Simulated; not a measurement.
## Geometry relaxation of La3Hg6F (part 1 of 2)

System: La3Hg6F (slab, 10 atoms in the cell).
Method: DFT PBE, scalar-relativistic, plane waves, PAW, no spin polarisation.

The structure derives from an entry of the Crystallography Open Database. The input holds or restrains some coordinates. Forces given for the steps count only the free coordinates. It belongs to a series of runs on one base structure; here: F over the place (1/4, 1/4) of the surface cell, its height relaxed.

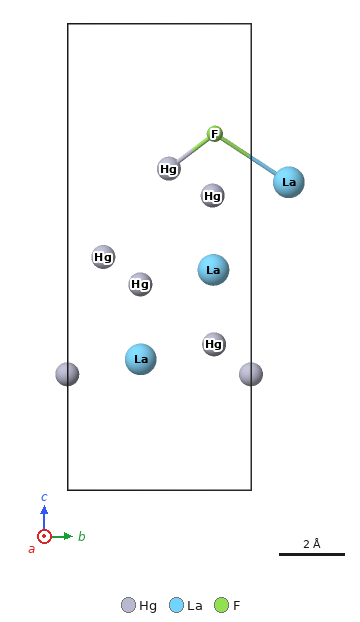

Figure 1. The structure as given in the input (ball-and-stick view of the cell of the calculation, with the vacuum cut short, along the a axis). An atom can appear more than once, as a periodic image.

### The input
```yaml
crystal:
  lattice:
    - [5.0975928362, 0.0, 0.0]
    - [-2.5487964181, 5.6891591591, 0.0]
    - [0.0, 0.0, 25.4974550954]
  atoms:
    - { symbol: Hg, position: [0.4991074048, 0.9982148097, 0.3333666034] }
    - { symbol: La, position: [0.1989314521, 0.3978629042, 0.3515695805] }
    - { symbol: Hg, position: [0.8987554993, 0.7975109986, 0.3697725578] }
    - { symbol: Hg, position: [0.698038857, 0.3960777139, 0.4425774224] }
    - { symbol: La, position: [0.3975825888, 0.7939582209, 0.4602100592] }
    - { symbol: Hg, position: [0.0975947961, 0.1944524778, 0.4759415173] }
    - { symbol: Hg, position: [0.8967947963, 0.7893877201, 0.5505352838] }
    - { symbol: La, position: [0.6031426696, 0.2042494969, 0.5666337872] }
    - { symbol: Hg, position: [0.2777493702, 0.5514323673, 0.5832261276] }
    - { symbol: F, position: [0.5277493702, 0.8014323673, 0.6255832961] }
basis:
  ecutwfc: 420
kpoints:
  mp_grid: { grid: [6, 5, 1] }
hamiltonian:
  xc: pbe
scf:
  occupations: { method: gaussian, width: 0.1 }
output:
  forces: true
  eigenvalues: true
  write_density: true
  write_potential: true
  elf: true
  volumetric_format: npy
relax:
  adjacent_minimum: "off"
  f_tol: 0.02
  max_steps: 25
  constraints: [{ sites: [0, 1, 2, 3, 4, 5, 6, 7, 8] }, { site: 9, fix: xy }]
efield:
  axis: 3
  dipole_correction: true
  ramp_width: 0.04
```

Run as:
```bash
dft run input.yaml --threads 4 --pin off --max-ram 10240MiB --backend cpu --events-out ev --progress --plain --runs-dir out
```

### Output
```
Engine: dft, aarch64-unknown-linux-gnu
Pseudopotentials: kind: paw
Pseudopotential: Hg, paw, valence charge 20, recommended cutoff 420 eV (normal), Hg.paw
Pseudopotential: La, paw, valence charge 11, recommended cutoff 420 eV (normal), La.paw
Pseudopotential: F, paw, valence charge 7, recommended cutoff 420 eV (normal), F.paw
Functional definition: PBE
  parameter kappa = 0.804
  parameter beta = 0.06672455060314922
  exchange = pbe_x(kappa = kappa, mu = beta*pi^2/3)
  correlation = pbe_c(beta = beta)
Crystal: 10 atoms, lattice volume = 739.452 Å³
Basis set: ecut = 420 eV, 14499 PW (Γ), exchange–correlation on 72×90×360 points (8 copies of the dense FFT grid, shifted against one another)
Bands: 96, of which v1, the nominal top of the filled ones, is band 80 counted from 1 (79 counted from 0)
Symmetry: 1 space group operations
Space group: P1 (ITA 1), of the structure as read, at distance tolerance 9.0e-5 Å
k-points: 16 of 30 (time reversal used)
Non-local potential: Hg, projectors of the file, l = 0: 3, l = 1: 2, l = 2: 2, l = 3: 1
Non-local potential: La, projectors of the file, l = 0: 3, l = 1: 2, l = 2: 2, l = 3: 3
Non-local potential: F, projectors of the file, l = 0: 2, l = 1: 2, l = 2: 1
PAW form: soft (Blöchl's): semilocal exchange-correlation on the pseudo side does not see the compensation charge
PAW one-centre angular grid: Hg, 590 points (default); XC on 64 Gauss nodes
PAW one-centre angular grid: La, 590 points (default); XC on 64 Gauss nodes
PAW one-centre angular grid: F, 110 points (default); XC on 64 Gauss nodes
Initial density: superposition of atomic densities (neutral atoms: chi_scale 0, normalization atom), corrected by the library's trained network
Initial wavefunctions: pseudopotential atomic-orbital guess
Functional: x = pbe(κ = 0.804, μ = 0.2195149727645171), c = pbe(β = 0.06672455060314922)
SCF iter   1: F=—  HF=-102440.866183 eV  |F-HF|=—  |Δ(HF+E_count)|=         —  Δρ=2.53e-3  dr2=1.16e-1  ethr=1.77e-3  p=-0.091 e·Å  D=-2.23e-2 V/Å  ΔV_dip=0.57 eV  dr2_dipole=2.03e-3  V_vac-E_F(+/−)=3.99/3.43 eV  ⟨swp⟩=9.0  Hψ=6739  notcnv=0
efield: sawtooth ramp at fractional position 0.9595 (placed from the atoms, in the widest stretch of the axis that holds none; the zero of the levels goes with the place), width 0.0400; the density the first Hamiltonian is built on has a dipole p = -0.091 e·Å; the dipole correction subtracts the counter field D = -2.23e-2 V/Å, which shifts the + side's vacuum level by +0.57 eV against the − side's; the planar-averaged density in the ramp window peaks in size at 4.0e-6 e/Å³
preconditioner: auto → LDOS  [metal: Δε(μ)=0.009 eV  Ē_g=8.918 eV  σ=0.100 eV  W_gap=0.05  n_scr=110 (ndim 8)  ℏωp=13.9 eV  f_vac=0.617  D(μ)=11.71/eV (n_scr^D=70)  β→1.0]
SCF iter   2: F=—  HF=-102440.866068 eV  |F-HF|=—  |Δ(HF+E_count)|=   1.15e-4  Δρ=1.59e-3  dr2=2.81e-2  ethr=7.25e-5  p=-0.082 e·Å  D=-2.00e-2 V/Å  ΔV_dip=0.51 eV  dr2_dipole=1.15e-3  V_vac-E_F(+/−)=3.91/3.40 eV  ⟨swp⟩=2.4  Hψ=2756  notcnv=0  defer=113
SCF iter   3: F=—  HF=-102440.862943 eV  |F-HF|=—  |Δ(HF+E_count)|=   3.13e-3  Δρ=7.76e-4  dr2=9.55e-3  ethr=1.76e-5  p=-0.080 e·Å  D=-1.95e-2 V/Å  ΔV_dip=0.50 eV  dr2_dipole=4.99e-5  V_vac-E_F(+/−)=3.92/3.42 eV  ⟨swp⟩=2.2  Hψ=2562  notcnv=0  defer=113
SCF iter   4: F=—  HF=-102440.861497 eV  |F-HF|=—  |Δ(HF+E_count)|=   1.45e-3  Δρ=3.08e-4  dr2=1.87e-3  ethr=5.97e-6  p=-0.074 e·Å  D=-1.81e-2 V/Å  ΔV_dip=0.46 eV  dr2_dipole=3.91e-6  V_vac-E_F(+/−)=3.89/3.43 eV  ⟨swp⟩=2.0  Hψ=2228  notcnv=0  defer=17
SCF iter   5: F=—  HF=-102440.861295 eV  |F-HF|=—  |Δ(HF+E_count)|=   2.02e-4  Δρ=1.40e-4  dr2=3.54e-4  ethr=1.17e-6  p=-0.071 e·Å  D=-1.74e-2 V/Å  ΔV_dip=0.44 eV  dr2_dipole=3.52e-6  V_vac-E_F(+/−)=3.87/3.43 eV  ⟨swp⟩=2.0  Hψ=2249  notcnv=0  defer=17
SCF iter   6: F=—  HF=-102440.861252 eV  |F-HF|=—  |Δ(HF+E_count)|=   4.24e-5  Δρ=5.85e-5  dr2=6.46e-5  ethr=2.21e-7  p=-0.070 e·Å  D=-1.71e-2 V/Å  ΔV_dip=0.44 eV  dr2_dipole=5.98e-6  V_vac-E_F(+/−)=3.87/3.43 eV  ⟨swp⟩=2.0  Hψ=2573  notcnv=0  defer=17
SCF iter   7: F=—  HF=-102440.861255 eV  |F-HF|=—  |Δ(HF+E_count)|=   2.54e-6  Δρ=2.87e-5  dr2=1.76e-5  ethr=4.03e-8  p=-0.070 e·Å  D=-1.71e-2 V/Å  ΔV_dip=0.44 eV  dr2_dipole=8.53e-7  V_vac-E_F(+/−)=3.87/3.43 eV  ⟨swp⟩=2.1  Hψ=2571  notcnv=0  defer=17
iter 8 did not close the SCF: its close was put off until two iterations running show no level that it waits for move by more than its bar (scf_convergence_deferred on its scf_iter line)
SCF iter   8: F=-102440.861253 eV  HF=-102440.861254 eV  |F-HF|=1.84e-6  |Δ(HF+E_count)|=   2.57e-7  Δρ=1.29e-5  dr2=3.38e-6  ethr=6.25e-9  p=-0.070 e·Å  D=-1.71e-2 V/Å  ΔV_dip=0.44 eV  dr2_dipole=3.20e-9  V_vac-E_F(+/−)=3.87/3.43 eV  ⟨swp⟩=26.4  Hψ=17781  notcnv=0
SCF iter   9: F=-102440.861255 eV  HF=-102440.861255 eV  |F-HF|=1.66e-7  |Δ(HF+E_count)|=   2.64e-7  Δρ=5.85e-6  dr2=6.69e-7  ethr=2.11e-9  p=-0.070 e·Å  D=-1.71e-2 V/Å  ΔV_dip=0.44 eV  dr2_dipole=5.41e-10  V_vac-E_F(+/−)=3.87/3.43 eV  ⟨swp⟩=12.0  Hψ=13216  notcnv=0
SCF 1 converged in 9 iterations: F = -102440.861255 eV  dr2 = 6.69e-7
  greatest PAW one-centre occupation: 1.000 electrons in one spin orbital (limit 2), on the Hg atom at site 3 (counted from 0), in its partial waves of l = 0
relax step   1: F+E_penalty+E_count = -102440.86125459 eV  Δ(F+E_penalty+E_count) = +0.000e0 eV  max|allowed force component| = 3.751e0 eV/Å  Δτ_max = 0.0000 Å  (9 SCF iters, dr2 threshold 1.00e-5 eV, accepted)
Initial density: handed on by an earlier stage of this run
Initial wavefunctions: those handed on with the density
iter 1 solved again at ethr=1.53e-4 eV; its pass at ethr=3.10e-3 eV (dr2=2.45e-1 eV) is discarded
SCF iter   1: F=—  HF=-102441.454560 eV  |F-HF|=—  |Δ(HF+E_count)|=         —  Δρ=3.67e-3  dr2=2.60e-1  ethr=1.53e-4  p=-0.070 e·Å  D=-1.71e-2 V/Å  ΔV_dip=0.44 eV  dr2_dipole=8.11e-2  V_vac-E_F(+/−)=3.89/3.45 eV  ⟨swp⟩=1.1  Hψ=4978  notcnv=0  defer=50
efield: sawtooth ramp at fractional position 0.9595 (handed on by an earlier solve), width 0.0400; the density the first Hamiltonian is built on has a dipole p = -0.070 e·Å; the dipole correction subtracts the counter field D = -1.71e-2 V/Å, which shifts the + side's vacuum level by +0.44 eV against the − side's; the planar-averaged density in the ramp window peaks in size at 4.6e-6 e/Å³
preconditioner: auto → LDOS  [metal: Δε(μ)=0.025 eV  Ē_g=8.864 eV  σ=0.100 eV  W_gap=0.14  n_scr=110 (ndim 8)  ℏωp=13.9 eV  f_vac=0.617  D(μ)=12.13/eV (n_scr^D=70)  β→1.0]
SCF iter   2: F=—  HF=-102441.404211 eV  |F-HF|=—  |Δ(HF+E_count)|=   5.03e-2  Δρ=1.77e-3  dr2=1.66e-2  ethr=1.53e-4  p=-0.142 e·Å  D=-3.46e-2 V/Å  ΔV_dip=0.88 eV  dr2_dipole=7.38e-4  V_vac-E_F(+/−)=4.31/3.43 eV  ⟨swp⟩=2.2  Hψ=2342  notcnv=0  defer=50
SCF iter   3: F=—  HF=-102441.401023 eV  |F-HF|=—  |Δ(HF+E_count)|=   3.19e-3  Δρ=5.99e-4  dr2=3.41e-3  ethr=1.04e-5  p=-0.145 e·Å  D=-3.54e-2 V/Å  ΔV_dip=0.90 eV  dr2_dipole=2.37e-4  V_vac-E_F(+/−)=4.33/3.43 eV  ⟨swp⟩=2.5  Hψ=2638  notcnv=0  defer=50
SCF iter   4: F=—  HF=-102441.400426 eV  |F-HF|=—  |Δ(HF+E_count)|=   5.97e-4  Δρ=1.67e-4  dr2=3.11e-4  ethr=2.13e-6  p=-0.151 e·Å  D=-3.70e-2 V/Å  ΔV_dip=0.94 eV  dr2_dipole=7.59e-6  V_vac-E_F(+/−)=4.37/3.43 eV  ⟨swp⟩=2.6  Hψ=2512  notcnv=0  defer=50
SCF iter   5: F=—  HF=-102441.400445 eV  |F-HF|=—  |Δ(HF+E_count)|=   1.90e-5  Δρ=7.14e-5  dr2=1.17e-4  ethr=1.94e-7  p=-0.152 e·Å  D=-3.72e-2 V/Å  ΔV_dip=0.95 eV  dr2_dipole=7.53e-6  V_vac-E_F(+/−)=4.38/3.43 eV  ⟨swp⟩=2.4  Hψ=2585  notcnv=0  defer=50
SCF iter   6: F=-102441.400426 eV  HF=-102441.400449 eV  |F-HF|=2.29e-5  |Δ(HF+E_count)|=   3.40e-6  Δρ=4.62e-5  dr2=3.59e-5  ethr=6.25e-8  p=-0.153 e·Å  D=-3.73e-2 V/Å  ΔV_dip=0.95 eV  dr2_dipole=2.50e-6  V_vac-E_F(+/−)=4.38/3.43 eV  ⟨swp⟩=23.8  Hψ=17599  notcnv=0
SCF 2 converged in 6 iterations: F = -102441.400426 eV  dr2 = 3.59e-5
relax step   2: F+E_penalty+E_count = -102441.40042565 eV  Δ(F+E_penalty+E_count) = -5.392e-1 eV  max|allowed force component| = 1.839e0 eV/Å  Δτ_max = 0.1950 Å  (6 SCF iters, dr2 threshold 1.00e-4 eV, accepted)
SCF iter   1: F=—  HF=-102441.659965 eV  |F-HF|=—  |Δ(HF+E_count)|=         —  Δρ=3.51e-3  dr2=2.24e-1  ethr=1.63e-3  p=-0.153 e·Å  D=-3.73e-2 V/Å  ΔV_dip=0.95 eV  dr2_dipole=6.46e-2  V_vac-E_F(+/−)=4.40/3.45 eV  ⟨swp⟩=3.1  Hψ=3261  notcnv=0  defer=30
efield: sawtooth ramp at fractional position 0.9595 (handed on by an earlier solve), width 0.0400; the density the first Hamiltonian is built on has a dipole p = -0.153 e·Å; the dipole correction subtracts the counter field D = -3.73e-2 V/Å, which shifts the + side's vacuum level by +0.95 eV against the − side's; the planar-averaged density in the ramp window peaks in size at 4.2e-6 e/Å³
preconditioner: auto → LDOS  [metal: Δε(μ)=0.019 eV  Ē_g=8.804 eV  σ=0.100 eV  W_gap=0.10  n_scr=110 (ndim 8)  ℏωp=13.9 eV  f_vac=0.616  D(μ)=12.39/eV (n_scr^D=72)  β→1.0]
SCF iter   2: F=—  HF=-102441.608577 eV  |F-HF|=—  |Δ(HF+E_count)|=   5.14e-2  Δρ=1.63e-3  dr2=1.61e-2  ethr=1.40e-4  p=-0.238 e·Å  D=-5.84e-2 V/Å  ΔV_dip=1.49 eV  dr2_dipole=1.08e-3  V_vac-E_F(+/−)=4.92/3.43 eV  ⟨swp⟩=2.0  Hψ=2667  notcnv=0  defer=47
SCF iter   3: F=—  HF=-102441.606214 eV  |F-HF|=—  |Δ(HF+E_count)|=   2.36e-3  Δρ=5.87e-4  dr2=3.16e-3  ethr=1.01e-5  p=-0.241 e·Å  D=-5.89e-2 V/Å  ΔV_dip=1.50 eV  dr2_dipole=1.95e-4  V_vac-E_F(+/−)=4.93/3.43 eV  ⟨swp⟩=2.9  Hψ=2274  notcnv=0  defer=47
SCF iter   4: F=—  HF=-102441.605806 eV  |F-HF|=—  |Δ(HF+E_count)|=   4.08e-4  Δρ=1.90e-4  dr2=3.62e-4  ethr=1.97e-6  p=-0.246 e·Å  D=-6.01e-2 V/Å  ΔV_dip=1.53 eV  dr2_dipole=3.97e-6  V_vac-E_F(+/−)=4.96/3.43 eV  ⟨swp⟩=2.1  Hψ=2359  notcnv=0  defer=44
SCF iter   5: F=-102441.605679 eV  HF=-102441.605746 eV  |F-HF|=6.67e-5  |Δ(HF+E_count)|=   5.95e-5  Δρ=6.53e-5  dr2=9.82e-5  ethr=6.25e-8  p=-0.248 e·Å  D=-6.07e-2 V/Å  ΔV_dip=1.55 eV  dr2_dipole=3.01e-6  V_vac-E_F(+/−)=4.98/3.43 eV  ⟨swp⟩=24.5  Hψ=18811  notcnv=0
SCF 3 converged in 5 iterations: F = -102441.605679 eV  dr2 = 9.82e-5
  Residual-converged pass: ⟨swp⟩=1.0  Hψ=1600  notcnv=0  max |occ|·‖R‖ = 7.1e-9 eV (tolerance 1.0e-8 eV)  dr2=9.82e-5  dr2_onsite=1.83e-6  max |Δocc| = 1.1e-10
relax step   3: F+E_penalty+E_count = -102441.60567942 eV  Δ(F+E_penalty+E_count) = -2.053e-1 eV  max|allowed force component| = 3.495e-1 eV/Å  Δτ_max = 0.1950 Å  (5 SCF iters, dr2 threshold 1.00e-4 eV, accepted)
SCF iter   1: F=—  HF=-102441.621010 eV  |F-HF|=—  |Δ(HF+E_count)|=         —  Δρ=1.20e-3  dr2=2.25e-2  ethr=1.66e-4  p=-0.248 e·Å  D=-6.07e-2 V/Å  ΔV_dip=1.55 eV  dr2_dipole=6.19e-3  V_vac-E_F(+/−)=4.98/3.43 eV  ⟨swp⟩=2.0  Hψ=2830  notcnv=0
efield: sawtooth ramp at fractional position 0.9595 (handed on by an earlier solve), width 0.0400; the density the first Hamiltonian is built on has a dipole p = -0.248 e·Å; the dipole correction subtracts the counter field D = -6.07e-2 V/Å, which shifts the + side's vacuum level by +1.55 eV against the − side's; the planar-averaged density in the ramp window peaks in size at 4.5e-6 e/Å³
preconditioner: auto → LDOS  [metal: Δε(μ)=0.007 eV  Ē_g=9.038 eV  σ=0.100 eV  W_gap=0.04  n_scr=110 (ndim 8)  ℏωp=14.1 eV  f_vac=0.615  D(μ)=12.47/eV (n_scr^D=72)  β→1.0]
SCF iter   2: F=—  HF=-102441.615231 eV  |F-HF|=—  |Δ(HF+E_count)|=   5.78e-3  Δρ=5.92e-4  dr2=2.25e-3  ethr=1.40e-5  p=-0.282 e·Å  D=-6.90e-2 V/Å  ΔV_dip=1.76 eV  dr2_dipole=1.04e-4  V_vac-E_F(+/−)=5.19/3.43 eV  ⟨swp⟩=2.1  Hψ=2630  notcnv=0  defer=1
SCF iter   3: F=—  HF=-102441.614906 eV  |F-HF|=—  |Δ(HF+E_count)|=   3.25e-4  Δρ=1.98e-4  dr2=4.55e-4  ethr=1.41e-6  p=-0.281 e·Å  D=-6.87e-2 V/Å  ΔV_dip=1.75 eV  dr2_dipole=2.44e-5  V_vac-E_F(+/−)=5.18/3.43 eV  ⟨swp⟩=2.6  Hψ=2266  notcnv=0  defer=1
SCF iter   4: F=—  HF=-102441.614902 eV  |F-HF|=—  |Δ(HF+E_count)|=   3.69e-6  Δρ=9.06e-5  dr2=8.02e-5  ethr=2.84e-7  p=-0.283 e·Å  D=-6.92e-2 V/Å  ΔV_dip=1.76 eV  dr2_dipole=7.35e-7  V_vac-E_F(+/−)=5.19/3.43 eV  ⟨swp⟩=2.3  Hψ=2360  notcnv=0  defer=1
SCF iter   5: F=—  HF=-102441.614888 eV  |F-HF|=—  |Δ(HF+E_count)|=   1.41e-5  Δρ=2.40e-5  dr2=1.56e-5  ethr=5.01e-8  p=-0.284 e·Å  D=-6.94e-2 V/Å  ΔV_dip=1.77 eV  dr2_dipole=3.42e-7  V_vac-E_F(+/−)=5.20/3.43 eV  ⟨swp⟩=2.0  Hψ=2352  notcnv=0  defer=1
SCF iter   6: F=-102441.614887 eV  HF=-102441.614889 eV  |F-HF|=2.57e-6  |Δ(HF+E_count)|=   8.36e-7  Δρ=1.46e-5  dr2=4.67e-6  ethr=4.77e-9  p=-0.284 e·Å  D=-6.95e-2 V/Å  ΔV_dip=1.77 eV  dr2_dipole=1.27e-7  V_vac-E_F(+/−)=5.20/3.43 eV  ⟨swp⟩=23.6  Hψ=17189  notcnv=0
SCF 4 converged in 6 iterations: F = -102441.614887 eV  dr2 = 4.67e-6
  Residual-converged pass: ⟨swp⟩=1.0  Hψ=1600  notcnv=0  max |occ|·‖R‖ = 7.0e-9 eV (tolerance 1.0e-8 eV)  dr2=4.67e-6  dr2_onsite=9.28e-8  max |Δocc| = 5.2e-11
relax step   4: F+E_penalty+E_count = -102441.61488650 eV  Δ(F+E_penalty+E_count) = -9.207e-3 eV  max|allowed force component| = 6.277e-2 eV/Å  Δτ_max = 0.0672 Å  (6 SCF iters, dr2 threshold 7.64e-6 eV, accepted)
SCF iter   1: F=—  HF=-102441.615380 eV  |F-HF|=—  |Δ(HF+E_count)|=         —  Δρ=1.93e-4  dr2=5.46e-4  ethr=3.84e-6  p=-0.284 e·Å  D=-6.95e-2 V/Å  ΔV_dip=1.77 eV  dr2_dipole=1.80e-4  V_vac-E_F(+/−)=5.20/3.43 eV  ⟨swp⟩=2.1  Hψ=2757  notcnv=0
efield: sawtooth ramp at fractional position 0.9595 (handed on by an earlier solve), width 0.0400; the density the first Hamiltonian is built on has a dipole p = -0.284 e·Å; the dipole correction subtracts the counter field D = -6.95e-2 V/Å, which shifts the + side's vacuum level by +1.77 eV against the − side's; the planar-averaged density in the ramp window peaks in size at 4.4e-6 e/Å³
preconditioner: auto → LDOS  [metal: Δε(μ)=0.008 eV  Ē_g=9.028 eV  σ=0.100 eV  W_gap=0.05  n_scr=110 (ndim 8)  ℏωp=14.1 eV  f_vac=0.615  D(μ)=12.44/eV (n_scr^D=72)  β→1.0]
SCF iter   2: F=—  HF=-102441.615219 eV  |F-HF|=—  |Δ(HF+E_count)|=   1.61e-4  Δρ=9.15e-5  dr2=5.30e-5  ethr=3.41e-7  p=-0.279 e·Å  D=-6.82e-2 V/Å  ΔV_dip=1.74 eV  dr2_dipole=3.65e-6  V_vac-E_F(+/−)=5.17/3.43 eV  ⟨swp⟩=2.0  Hψ=2629  notcnv=0
SCF iter   3: F=—  HF=-102441.615242 eV  |F-HF|=—  |Δ(HF+E_count)|=   2.30e-5  Δρ=3.28e-5  dr2=9.04e-6  ethr=3.31e-8  p=-0.279 e·Å  D=-6.83e-2 V/Å  ΔV_dip=1.74 eV  dr2_dipole=8.38e-7  V_vac-E_F(+/−)=5.17/3.43 eV  ⟨swp⟩=2.9  Hψ=2284  notcnv=0
SCF iter   4: F=—  HF=-102441.615244 eV  |F-HF|=—  |Δ(HF+E_count)|=   2.77e-6  Δρ=1.20e-5  dr2=1.30e-6  ethr=5.65e-9  p=-0.279 e·Å  D=-6.82e-2 V/Å  ΔV_dip=1.74 eV  dr2_dipole=3.67e-9  V_vac-E_F(+/−)=5.17/3.43 eV  ⟨swp⟩=2.6  Hψ=2382  notcnv=0
SCF iter   5: F=—  HF=-102441.615245 eV  |F-HF|=—  |Δ(HF+E_count)|=   6.27e-7  Δρ=2.90e-6  dr2=1.25e-7  ethr=8.14e-10  p=-0.279 e·Å  D=-6.82e-2 V/Å  ΔV_dip=1.74 eV  dr2_dipole=2.94e-9  V_vac-E_F(+/−)=5.17/3.43 eV  ⟨swp⟩=2.5  Hψ=2624  notcnv=0
SCF iter   6: F=-102441.615245 eV  HF=-102441.615245 eV  |F-HF|=4.65e-8  |Δ(HF+E_count)|=   3.12e-7  Δρ=9.26e-7  dr2=2.25e-8  ethr=6.25e-11  p=-0.278 e·Å  D=-6.81e-2 V/Å  ΔV_dip=1.74 eV  dr2_dipole=8.83e-10  V_vac-E_F(+/−)=5.17/3.43 eV  ⟨swp⟩=17.0  Hψ=12893  notcnv=0
SCF 5 converged in 6 iterations: F = -102441.615245 eV  dr2 = 2.25e-8
relax step   5: F+E_penalty+E_count = -102441.61524540 eV  Δ(F+E_penalty+E_count) = -3.589e-4 eV  max|allowed force component| = 5.622e-5 eV/Å  Δτ_max = 0.0111 Å  (6 SCF iters, accepted)
```

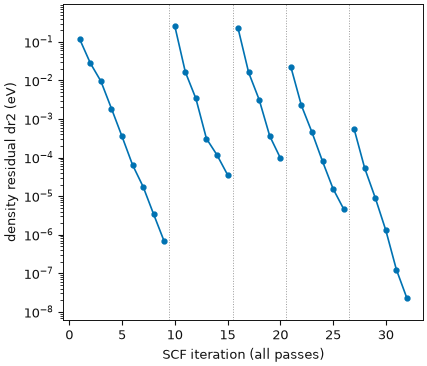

Figure 2. Convergence of the self-consistent field: density residual dr2 against the SCF iteration. The dotted lines part the SCF passes of the relaxation: geometry steps, rejected trials and re-solves on a re-selected basis. The 5 passes take 5 to 9 iterations each, 32 in all.

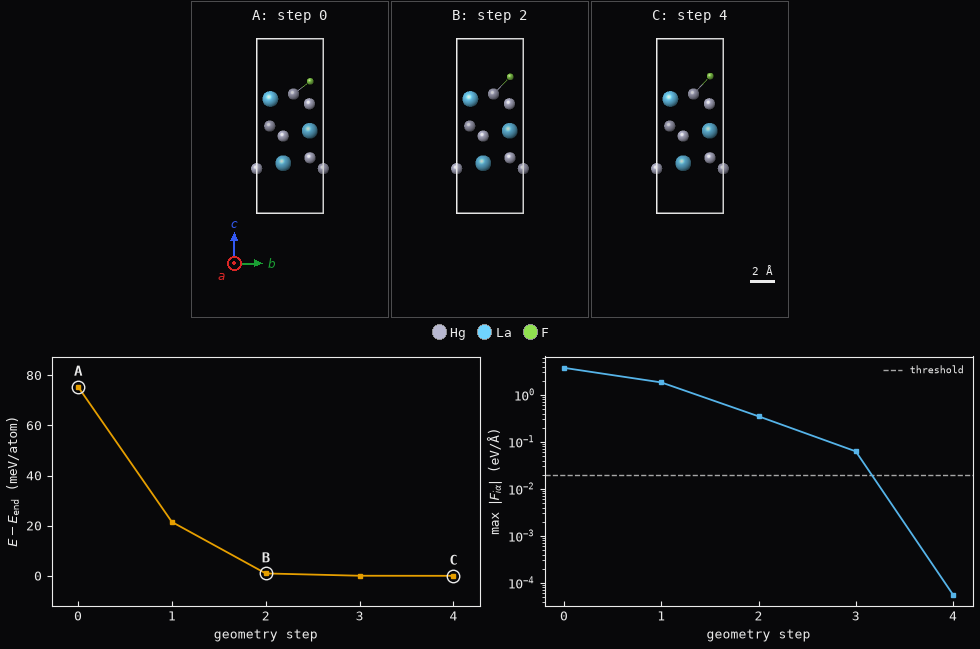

Figure 3. Frames of the restrained relaxation (ball-and-stick view of the cell of the calculation, with the vacuum cut short, along the a axis) above the curves, on which the letters mark them (the first geometry is step 0 here and step 1 in the log).

The PBE relaxation behind this (10 atoms in its input) took 3.3 min on 4 threads of Arm Neoverse V2, with a peak memory of 2.2 GiB. The host was shared, so the time is rough. The program was a development build.
